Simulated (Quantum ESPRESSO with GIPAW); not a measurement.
# PF5: NMR parameters from first principles

Wanted: NMR shieldings for each site of PF5.

Main program and level: Quantum ESPRESSO with GIPAW 8.0dev (patched build); DFT, PBEsol, plane-wave PAW (pslibrary 1.0.0 recipes), scalar-relativistic, GIPAW; a patched development version of the program.

### Step 1. The structure

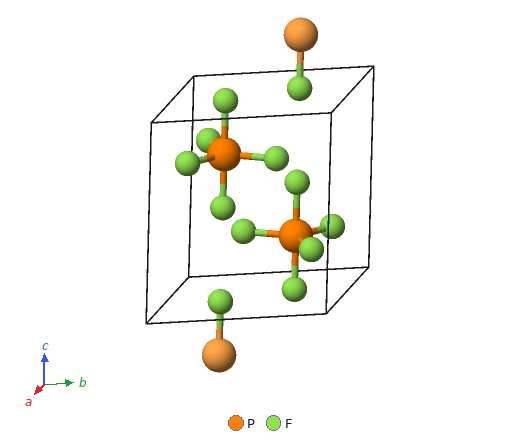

Start, viewed slightly off an axis; phosphorus orange, fluorine green. Some periodic images of atoms are drawn too.

The cell is a computed entry of the Materials Project; it need not be the form that is stable at ambient conditions.

This structure had its atoms relaxed beforehand (DFT, PBEsol, plane-wave PAW (pslibrary 1.0.0 recipes), Quantum ESPRESSO with GIPAW), starting from the database entry, since shieldings follow bond lengths closely.

### Step 2. Self-consistent run

The shielding is a linear response of the occupied states, which this run provides. It is converged far beyond what an energy needs, since the response uses the wavefunctions themselves. No empty states are asked for: the response is solved without them. The mesh has a spacing of 0.45 Å⁻¹ at most. The PAW files were made with ld1.x from the pslibrary 1.0.0 recipes, with GIPAW reconstruction switched on (the recipe of F slightly mended, as the packaged one fails to give a sound file).

scf.in reads:

```
&control
  calculation = 'scf'
  prefix = 'x'
  outdir = './tmp/'
  pseudo_dir = './'
/
&system
  ibrav = 0
  nat = 12
  ntyp = 2
  ecutwfc = 55
  ecutrho = 330
  nbnd = 40
/
&electrons
  conv_thr = 1.0d-10
  mixing_beta = 0.7
  electron_maxstep = 100
/
ATOMIC_SPECIES
  P 30.974 P.pbesol-n-kjpaw_psl.1.0.0-gipaw.UPF
  F 18.998 F.pbesol-n-kjpaw_psl.1.0.0-gipaw.UPF
CELL_PARAMETERS angstrom
  5.44664470 0.00000000 0.00000000
  -2.72332235 4.71693267 0.00000000
  0.00000000 0.00000000 6.02489502
ATOMIC_POSITIONS crystal
  P 0.33333333 0.66666667 0.25000000
  P 0.66666667 0.33333333 0.75000000
  F 0.66228539 0.83114269 0.25000000
  F 0.33771461 0.16885731 0.75000000
  F 0.83114269 0.16885731 0.75000000
  F 0.16885731 0.33771461 0.25000000
  F 0.33333333 0.66666667 0.98386444
  F 0.66666667 0.33333333 0.48386444
  F 0.66666667 0.33333333 0.01613556
  F 0.33333333 0.66666667 0.51613556
  F 0.16885731 0.83114269 0.25000000
  F 0.83114269 0.66228539 0.75000000
K_POINTS automatic
  3 3 3 0 0 0
```

Launch:

```
$ mpirun -np 4 pw.x -nk 4 -in scf.in > scf.out
```

The program printed:

```text
using ibrav=0 with symmetry is DISCOURAGED, use correct ibrav instead

     bravais-lattice index     =            0
     lattice parameter (alat)  =      10.2927  a.u.
     unit-cell volume          =    1044.5634 (a.u.)^3
     number of atoms/cell      =           12
     number of atomic types    =            2
     number of electrons       =        80.00
     number of Kohn-Sham states=           40
     kinetic-energy cutoff     =      55.0000  Ry
     charge density cutoff     =     330.0000  Ry
     scf convergence threshold =      1.0E-10
     mixing beta               =       0.7000
     number of iterations used =            8  plain     mixing
     Exchange-correlation= SLA-PW-PSX-PSC
                           (   1   4  10   8   0   0   0)
[...]
P                 5.00    30.97400     P ( 1.00)
     F                 7.00    18.99800     F ( 1.00)

     24 Sym. Ops., with inversion, found (12 have fractional translation)
[...]
number of k points=     6
[...]
Dense  grid:   105875 G-vectors     FFT dimensions: (  60,  60,  72)

     Smooth grid:    57611 G-vectors     FFT dimensions: (  50,  50,  54)

     Check: negative core charge=   -0.000003

     Initial potential from superposition of free atoms

     starting charge      79.9997, renormalised to      80.0000
     Starting wfcs are   48 randomized atomic wfcs

     Self-consistent Calculation

     iteration #  1     ecut=    55.00 Ry     beta= 0.70
     Davidson diagonalization with overlap
     ethr =  1.00E-02,  avg # of iterations =  2.0

     total energy              =    -696.41250309 Ry
     estimated scf accuracy    <       1.38174683 Ry

     iteration #  2     ecut=    55.00 Ry     beta= 0.70
     Davidson diagonalization with overlap
     ethr =  1.73E-03,  avg # of iterations =  4.0

     total energy              =    -696.87098547 Ry
     estimated scf accuracy    <       1.18652325 Ry

     iteration #  3     ecut=    55.00 Ry     beta= 0.70
     Davidson diagonalization with overlap
     ethr =  1.48E-03,  avg # of iterations =  2.0

     total energy              =    -697.05144740 Ry
     estimated scf accuracy    <       0.02599400 Ry

[...]
total energy              =    -697.07632897 Ry
[...]
iteration # 12     ecut=    55.00 Ry     beta= 0.70
     Davidson diagonalization with overlap
     ethr =  2.87E-12,  avg # of iterations =  3.0

     total energy              =    -697.07632897 Ry
     estimated scf accuracy    <          4.7E-10 Ry

     iteration # 13     ecut=    55.00 Ry     beta= 0.70
     Davidson diagonalization with overlap
     ethr =  5.92E-13,  avg # of iterations =  2.0

     End of self-consistent calculation
     [one-electron energies left out]

!    total energy              =    -697.07632897 Ry
     total all-electron energy =     -3358.757737 Ry
     estimated scf accuracy    <          7.9E-11 Ry

     The total energy is the sum of the following terms:
     one-electron contribution =    -303.91604596 Ry
     hartree contribution      =     195.09659498 Ry
     xc contribution           =    -103.61048864 Ry
     ewald contribution        =    -295.88337711 Ry
     one-center paw contrib.   =    -188.76301224 Ry

     convergence has been achieved in  13 iterations
[...]
JOB DONE.
```

Wall time 29 s (4 MPI ranks of Arm Neoverse V1, shared host); peak memory 0.87 GiB.

It converged in 13 cycles to an estimated accuracy of 8e-11 Ry, on 6 irreducible k-points.

### Step 3. Magnetic response

The job finds the current that a weak uniform field induces (applied as a long wave, q_gipaw) and the field that this current makes at each nucleus. On atoms with p or d valence electrons much of the paramagnetic part arises close to the nucleus, where the PAW partial waves rebuild the true states. pawproj makes the reconstruction use the PAW data sets' own projectors.

nmr.in reads:

```
&inputgipaw
  job = 'nmr'
  prefix = 'x'
  tmp_dir = './tmp/'
  restart_mode = 'from_scratch'
  verbosity = 'low'
  q_gipaw = 0.01
  spline_ps = .true.
  conv_threshold = 1.0d-11
  use_nmr_macroscopic_shape = .false.
  pawproj(1) = .true.
  pawproj(2) = .true.
/
```

Launch:

```
$ mpirun -np 4 gipaw.x -in nmr.in > nmr.out
```

The program printed:

```text
[banner, memory and clock lines left out]
[a note of our patched build left out]

     Parallelizing q-star over 1 images

     IMPORTANT: XC functional enforced from input :
     Exchange-correlation= PBESOL
                           (   1   4  10   8   0   0   0)
     Any further DFT definition will be discarded
     Please, verify this is what you really want

     Check: negative core charge=   -0.000003
[...]
WARNING: some symmetry operations do not permute x, y and z, so the susceptibility and the shape term are
     wrong: all shieldings move alike (in wurtzite BN nosym gave 13 and 6 ppm more at 3 and 6 points an axis).
     Run pw.x with nosym, and raise the mesh until the susceptibility stays

     alpha_pv=     47.6169 eV

     spline_ps is .false., expect some extrapolation errors

     q-space interpolation up to    66.00 Rydberg

     GIPAW job: nmr
     NMR macroscopic correction: no
[...]
Computing the magnetic susceptibility     isolve=0    ethr=  0.1000E-10
     Starting from scratch
     k-point #    1 of     6      pool #  1    cpu time:       1.1
[...]
End of magnetic susceptibility calculation

     f-sum rule (1st term):
           -67.1906          0.0000          0.0000
             0.0000        -67.1906         -0.0000
             0.0000         -0.0000        -67.1388

     f-sum rule (2nd term):
            -3.7993          0.0000          0.0000
             0.0000         -3.7993          0.0000
             0.0000          0.0000         -3.8501

     f-sum rule (should be   -70.9635):
           -70.9899          0.0000          0.0000
             0.0000        -70.9899         -0.0000
             0.0000         -0.0000        -70.9889

[... susceptibilities left out ...]
     Contributions to the NMR chemical shifts: -------------------------------

     Macroscopic shape contribution in ppm:                    0.00
             0.0000          0.0000          0.0000
             0.0000          0.0000          0.0000
             0.0000          0.0000          0.0000

     Core contribution in ppm:

     Atom  1  P   pos: ( -0.000000  0.577350  0.276542)  core sigma:         907.87
     Atom  2  P   pos: (  0.500000  0.288675  0.829625)  core sigma:         907.87
     Atom  3  F   pos: (  0.246714  0.719791  0.276542)  core sigma:         305.83
     Atom  4  F   pos: (  0.253286  0.146235  0.829625)  core sigma:         305.83
     Atom  5  F   pos: (  0.746714  0.146235  0.829625)  core sigma:         305.83
     Atom  6  F   pos: (  0.000000  0.292469  0.276542)  core sigma:         305.83
     Atom  7  F   pos: ( -0.000000  0.577350  1.088318)  core sigma:         305.83
     Atom  8  F   pos: (  0.500000  0.288675  0.535235)  core sigma:         305.83
     Atom  9  F   pos: (  0.500000  0.288675  0.017849)  core sigma:         305.83
     Atom 10  F   pos: ( -0.000000  0.577350  0.570932)  core sigma:         305.83
     Atom 11  F   pos: ( -0.246714  0.719791  0.276542)  core sigma:         305.83
     Atom 12  F   pos: (  0.500000  0.573556  0.829625)  core sigma:         305.83

     Bare contribution in ppm:

     Atom  1  P   pos: ( -0.000000  0.577350  0.276542)  bare sigma:         -38.67
[...]
Atom  2  P   pos: (  0.500000  0.288675  0.829625)  bare sigma:         -38.67
[...]
Atom  3  F   pos: (  0.246714  0.719791  0.276542)  bare sigma:          73.33
[...]
Atom  4  F   pos: (  0.253286  0.146235  0.829625)  bare sigma:          73.33
[...]
Atom  5  F   pos: (  0.746714  0.146235  0.829625)  bare sigma:          73.33
[...]
Atom  6  F   pos: (  0.000000  0.292469  0.276542)  bare sigma:          73.33
[...]
Atom  7  F   pos: ( -0.000000  0.577350  1.088318)  bare sigma:          71.53
[...]
Atom  8  F   pos: (  0.500000  0.288675  0.535235)  bare sigma:          71.53
[...]
Atom  9  F   pos: (  0.500000  0.288675  0.017849)  bare sigma:          71.53
[...]
Atom 10  F   pos: ( -0.000000  0.577350  0.570932)  bare sigma:          71.53
[...]
Atom 11  F   pos: ( -0.246714  0.719791  0.276542)  bare sigma:          73.33
[...]
Atom 12  F   pos: (  0.500000  0.573556  0.829625)  bare sigma:          73.33
[...]
Diamagnetic contribution in ppm:

     Atom  1  P   pos: ( -0.000000  0.577350  0.276542)  dia sigma:          -1.98
[...]
Atom  2  P   pos: (  0.500000  0.288675  0.829625)  dia sigma:          -1.98
[...]
Atom  3  F   pos: (  0.246714  0.719791  0.276542)  dia sigma:          42.85
[...]
Atom  4  F   pos: (  0.253286  0.146235  0.829625)  dia sigma:          42.85
[...]
Atom  5  F   pos: (  0.746714  0.146235  0.829625)  dia sigma:          42.85
[...]
Atom  6  F   pos: (  0.000000  0.292469  0.276542)  dia sigma:          42.85
[...]
Atom  7  F   pos: ( -0.000000  0.577350  1.088318)  dia sigma:          43.02
[...]
Atom 11  F   pos: ( -0.246714  0.719791  0.276542)  dia sigma:          42.85
[...]
Atom 12  F   pos: (  0.500000  0.573556  0.829625)  dia sigma:          42.85
[...]
Paramagnetic contribution in ppm:

     Atom  1  P   pos: ( -0.000000  0.577350  0.276542)  para sigma:        -542.37
[...]
Atom  2  P   pos: (  0.500000  0.288675  0.829625)  para sigma:        -542.37
[...]
Atom  3  F   pos: (  0.246714  0.719791  0.276542)  para sigma:          91.81
[...]
Atom  4  F   pos: (  0.253286  0.146235  0.829625)  para sigma:          91.81
[...]
Atom  5  F   pos: (  0.746714  0.146235  0.829625)  para sigma:          91.81
[...]
Atom  6  F   pos: (  0.000000  0.292469  0.276542)  para sigma:          91.81
[...]
Atom  7  F   pos: ( -0.000000  0.577350  1.088318)  para sigma:          85.01
[...]
Atom  8  F   pos: (  0.500000  0.288675  0.535235)  para sigma:          85.01
[...]
Atom  9  F   pos: (  0.500000  0.288675  0.017849)  para sigma:          85.01
[...]
Atom 10  F   pos: ( -0.000000  0.577350  0.570932)  para sigma:          85.01
[...]
Atom 11  F   pos: ( -0.246714  0.719791  0.276542)  para sigma:          91.81
[...]
Atom 12  F   pos: (  0.500000  0.573556  0.829625)  para sigma:          91.81
[...]
Paramagnetic US occ-occ contribution in ppm:

     Atom  1  P   pos: ( -0.000000  0.577350  0.276542)  para_oo sigma:          -4.25
[...]
Atom  2  P   pos: (  0.500000  0.288675  0.829625)  para_oo sigma:          -4.25
[...]
Atom  3  F   pos: (  0.246714  0.719791  0.276542)  para_oo sigma:          -5.16
[...]
Atom  4  F   pos: (  0.253286  0.146235  0.829625)  para_oo sigma:          -5.16
[...]
Atom  5  F   pos: (  0.746714  0.146235  0.829625)  para_oo sigma:          -5.16
[...]
Atom  6  F   pos: (  0.000000  0.292469  0.276542)  para_oo sigma:          -5.16
[...]
Atom  7  F   pos: ( -0.000000  0.577350  1.088318)  para_oo sigma:          -4.68
[...]
Atom  8  F   pos: (  0.500000  0.288675  0.535235)  para_oo sigma:          -4.68
[...]
Atom  9  F   pos: (  0.500000  0.288675  0.017849)  para_oo sigma:          -4.68
[...]
Atom 10  F   pos: ( -0.000000  0.577350  0.570932)  para_oo sigma:          -4.68
[...]
Atom 11  F   pos: ( -0.246714  0.719791  0.276542)  para_oo sigma:          -5.16
[...]
Atom 12  F   pos: (  0.500000  0.573556  0.829625)  para_oo sigma:          -5.16
[...]
Paramagnetic US L_R Q_R contribution in ppm:

     Atom  1  P   pos: ( -0.000000  0.577350  0.276542)  para_lq sigma:           0.49
[...]
Atom  2  P   pos: (  0.500000  0.288675  0.829625)  para_lq sigma:           0.49
[...]
Atom  3  F   pos: (  0.246714  0.719791  0.276542)  para_lq sigma:        -317.42
[...]
Atom  4  F   pos: (  0.253286  0.146235  0.829625)  para_lq sigma:        -317.42
[...]
Atom  5  F   pos: (  0.746714  0.146235  0.829625)  para_lq sigma:        -317.42
[...]
Atom  6  F   pos: (  0.000000  0.292469  0.276542)  para_lq sigma:        -317.42
[...]
Atom  7  F   pos: ( -0.000000  0.577350  1.088318)  para_lq sigma:        -318.60
[...]
Atom  8  F   pos: (  0.500000  0.288675  0.535235)  para_lq sigma:        -318.60
[...]
Atom  9  F   pos: (  0.500000  0.288675  0.017849)  para_lq sigma:        -318.60
[...]
Atom 10  F   pos: ( -0.000000  0.577350  0.570932)  para_lq sigma:        -318.60
[...]
Atom 11  F   pos: ( -0.246714  0.719791  0.276542)  para_lq sigma:        -317.42
[...]
Atom 12  F   pos: (  0.500000  0.573556  0.829625)  para_lq sigma:        -317.42
[...]
Total NMR chemical shifts in ppm: ---------------------------------------
     (adopting the Simpson convention for anisotropy and asymmetry)-----------

     Atom  1  P   pos: ( -0.000000  0.577350  0.276542)  Total sigma:         321.08
           368.5737         -0.0000         -0.0000
            -0.0000        368.5737          0.0000
            -0.0000         -0.0000        226.1016

     P       1    anisotropy:   -142.47    eta:    0.0000
[...]
Atom  2  P   pos: (  0.500000  0.288675  0.829625)  Total sigma:         321.08
[... its tensor is left out ...]
     Atom  3  F   pos: (  0.246714  0.719791  0.276542)  Total sigma:         191.25
           255.9018         81.9865         -0.0000
            81.9865        161.2320         -0.0000
            -0.0000         -0.0000        156.6078

     F       3    anisotropy:    167.98    eta:    0.3814
[...]
Atom  4  F   pos: (  0.253286  0.146235  0.829625)  Total sigma:         191.25
[... its tensor is left out ...]
     Atom  5  F   pos: (  0.746714  0.146235  0.829625)  Total sigma:         191.25
[... its tensor is left out ...]
     Atom  6  F   pos: (  0.000000  0.292469  0.276542)  Total sigma:         191.25
[... its tensor is left out ...]
     Atom  7  F   pos: ( -0.000000  0.577350  1.088318)  Total sigma:         182.09
           123.7384          0.0000          0.0000
             0.0000        123.7384         -0.0000
             0.0000         -0.0000        298.8028

     F       7    anisotropy:    175.06    eta:    0.0000
[...]
Atom  8  F   pos: (  0.500000  0.288675  0.535235)  Total sigma:         182.09
[... its tensor is left out ...]
     Atom  9  F   pos: (  0.500000  0.288675  0.017849)  Total sigma:         182.09
[... its tensor is left out ...]
     Atom 10  F   pos: ( -0.000000  0.577350  0.570932)  Total sigma:         182.09
[... its tensor is left out ...]
     Atom 11  F   pos: ( -0.246714  0.719791  0.276542)  Total sigma:         191.25
[... its tensor is left out ...]
     Atom 12  F   pos: (  0.500000  0.573556  0.829625)  Total sigma:         191.25
[... its tensor is left out ...]
```

Wall time 3.9 min (4 MPI ranks); peak memory 0.51 GiB.

The f-sum rule is met to 0.026 of 71.0 (0.04 %). Converged shieldings require that this miss be small, but a small miss does not prove them. gipaw.x warns that with these symmetry operations the susceptibility and the shape term are unreliable; the other terms are not touched.

From the symmetric part of each tensor, with principal values σ11 ≤ σ22 ≤ σ33: σ_iso is their mean, the span is σ33 − σ11 and the skew 3(σ_iso − σ22)/span. (gipaw.x prints an anisotropy in another convention.)

```csv
site,atom no.,atoms in cell,σ_iso (ppm),span (ppm),skew
P,1,2,321.1,142.5,-1.00
F(1),3,6,191.2,189.3,0.55
F(2),7,4,182.1,175.1,1.00
```

The macroscopic shape term is switched off. For a spherical sample the valence susceptibility of this run would add about 6 ppm to every site, a rough estimate, since the susceptibility converges slowly and lacks part of the PAW terms, above all in hexagonal and trigonal cells. Differences within the crystal don't depend on it, but shieldings of different compounds can't be compared to better than a few ppm without it.

An axis of order three or more runs through P and F(2), so two principal values coincide and the skew is ±1. In this run the largest span is that of F(1) (site symmetry mm2), with principal values 113.9, 156.6 and 303.2 ppm. On F(1) the most shielded direction lies along its short bond to P: a field along the bond can't mix the bonding orbital with those across it, so the paramagnetic term is smallest there. On F(2) the most shielded direction lies along its short bond to P: a field along the bond can't mix the bonding orbital with those across it, so the paramagnetic term is smallest there.

### Step 4. NMR parameters by site

Covalently bonded atoms count as neighbours within 1.18 times the sum of their radii. Otherwise a cation's neighbours lie within 1.2 times its shortest bond (1.3 for large cations, each anion's radius taken off where they differ), and an anion's are the cations that count it.

| site | atom no. | atoms in cell | surroundings | bonds (Å) | σ_iso (ppm) |
| --- | --- | --- | --- | --- | --- |
| P | 1 | 2 | PF5 | 1.55 to 1.60 | 321.1 |
| F(1) | 3 | 6 | bound to P | 1.552 | 191.2 |
| F(2) | 7 | 4 | bound to P | 1.603 | 182.1 |

The 2 F sites spread over 9.2 ppm in shielding, from F(2) (least shielded) to F(1).

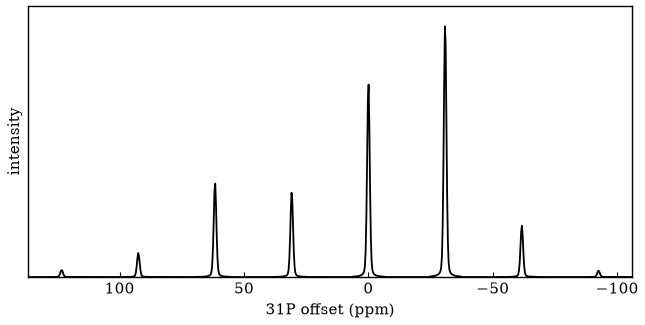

Simulated spectrum: 31P MAS at 5 kHz, 9.4 T (162.2 MHz), lines broadened by 1.2 ppm; the axis counts ppm from the isotropic position of P, as −Δσ; rigid lattice, with dipolar and J couplings left out. Lines over 1.5 % of the strongest (ppm: area): 123.3: 0.03, 92.5: 0.09, 61.7: 0.37, 30.8: 0.33, 0.0: 0.76, -30.8: 1.00, -61.7: 0.20, -92.5: 0.03. Spinning sidebands lie 30.8 ppm apart.

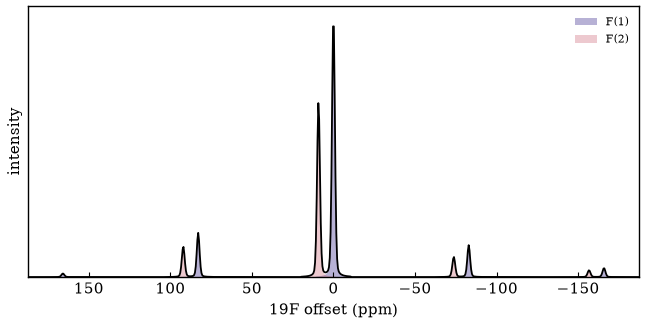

Simulated spectrum: 19F MAS at 62.5 kHz, 18.8 T (753.5 MHz), lines broadened by 2 ppm; the axis counts ppm from the isotropic position of F(1), as −Δσ; rigid lattice, with dipolar and J couplings left out. Lines over 1.5 % of the strongest (ppm: area): 92.1: 0.12, 83.0: 0.16, 9.2: 0.66, 0.0: 1.00, -73.8: 0.08, -83.0: 0.12, -156.7: 0.03, -165.9: 0.03. Spinning sidebands lie 83.0 ppm apart.

At this broadening the 2 isotropic lines are resolved; in a real sample the residual dipolar coupling among these abundant spins may hide that.

### Step 5. Cost against result

Each row names what was changed: another mesh tests the sampling of the zone; another cutoff tests the basis.

Changes of σ_iso (ppm) against the run above (PBEsol, cutoffs 55 and 330 Ry, mesh 3×3×3, 18 min). Times are CPU times of pw.x and gipaw.x together, on 4 MPI ranks of Arm Neoverse V1, shared host; on a shared host they are rough.

```
                  run  CPU time  f-sum miss     P  F(1)  F(2)
           mesh 4×4×3    23 min       0.025  +0.0  +0.1  +0.1
cutoffs 70 and 420 Ry    24 min      0.0054  +0.1  +0.1  +0.1
```

The largest move is +0.1 ppm, on F(2), from cutoffs 70 and 420 Ry.

### Step 6. Summary of results

- 31P shielding without shape term: 321.1 ppm
- 19F shielding without shape term: 182.1, 191.2 ppm

What this shows: 31P has one site (PF5), with isotropic shielding 321.1 ppm (shape term left out). A shift needs a reference, δ = σ_ref − σ, fixed on measured compounds; for 31P of this kind at this level too few were at hand, or they scattered too widely about a line, so none is given. Going to mesh 4×4×3 changes no isotropic shielding by more than 0.079 ppm, so the main run is converged in that respect. Going to cutoffs 70 and 420 Ry changes no isotropic shielding by more than 0.11 ppm, so the main run is converged in that respect. This build of gipaw.x prints that it is not audited and that its numbers are no references by themselves. It also reports spline_ps as false although the input sets it; why was not traced.

[Banner, clock, file and message-heading lines were taken out of the pw.x and gipaw.x logs.]

[Logs are printed without paths, hosts, clocks, repeated set-up lines and the standing remarks that a program may print on its own settings, such as how far it seeks lower states.]

[Hosts, paths, dates, database ids (printed as entryN), source tags and the programs' standing remarks are cut or masked in the printed files.]

[Where no reference line passes its bar on scatter, no shift is given, so a measured shift of this compound may stand uncompared.]
